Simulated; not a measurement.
# ¹⁷O MAS NMR of CSO at two fields

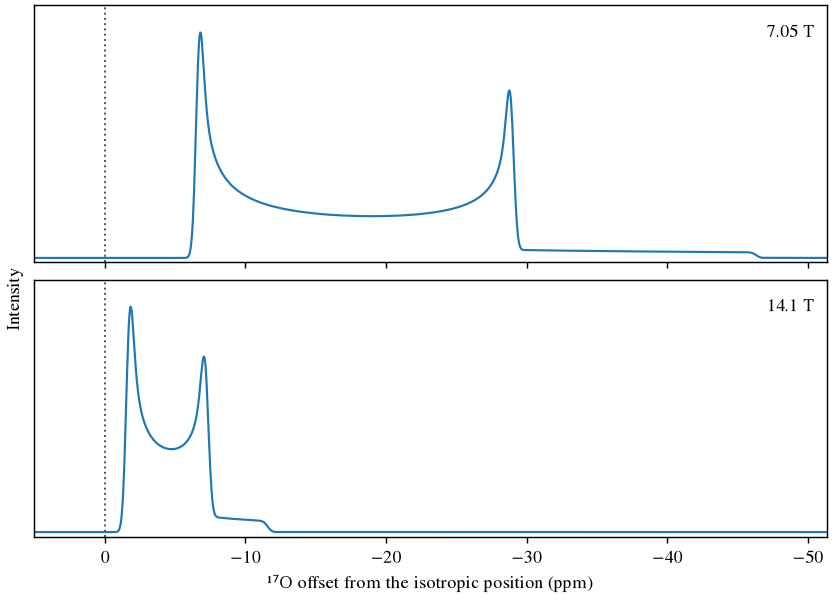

CSO in the trigonal space group R3m. The field gradients at the nuclei come from a PBEsol calculation by the program. ¹⁷O has spin 5/2. Drawn is its central transition under fast spinning, to second order in the quadrupolar coupling, with 0.56 ppm of broadening; dotted lines mark the isotropic shift.

```
site       neighbours  atoms in the computed cell  C_Q (MHz)     η
   O  one C at 1.17 Å                           1       2.26  0.00
```

The steps and horns of the line aren't separate sites; they belong to crystallites turned differently against the field. The second-order effect pulls the line to the right of its isotropic position, the centre of gravity of O by 18.5 ppm at 7.05 T and by 4.6 ppm at 14.1 T. In ppm it falls with the square of the field, so the width shrinks by the same factor, 4.0. Whether CSO takes this structure at room conditions isn't tested here.

The run (SCF and fields at the nuclei, PBEsol, CSO, 3 atoms, k-mesh 4×4×4, cutoff 420 eV) took 0.56 s on 4 threads of Intel Xeon Platinum 8259CL at 2.50GHz (Skylake/Cascade Lake), shared host.
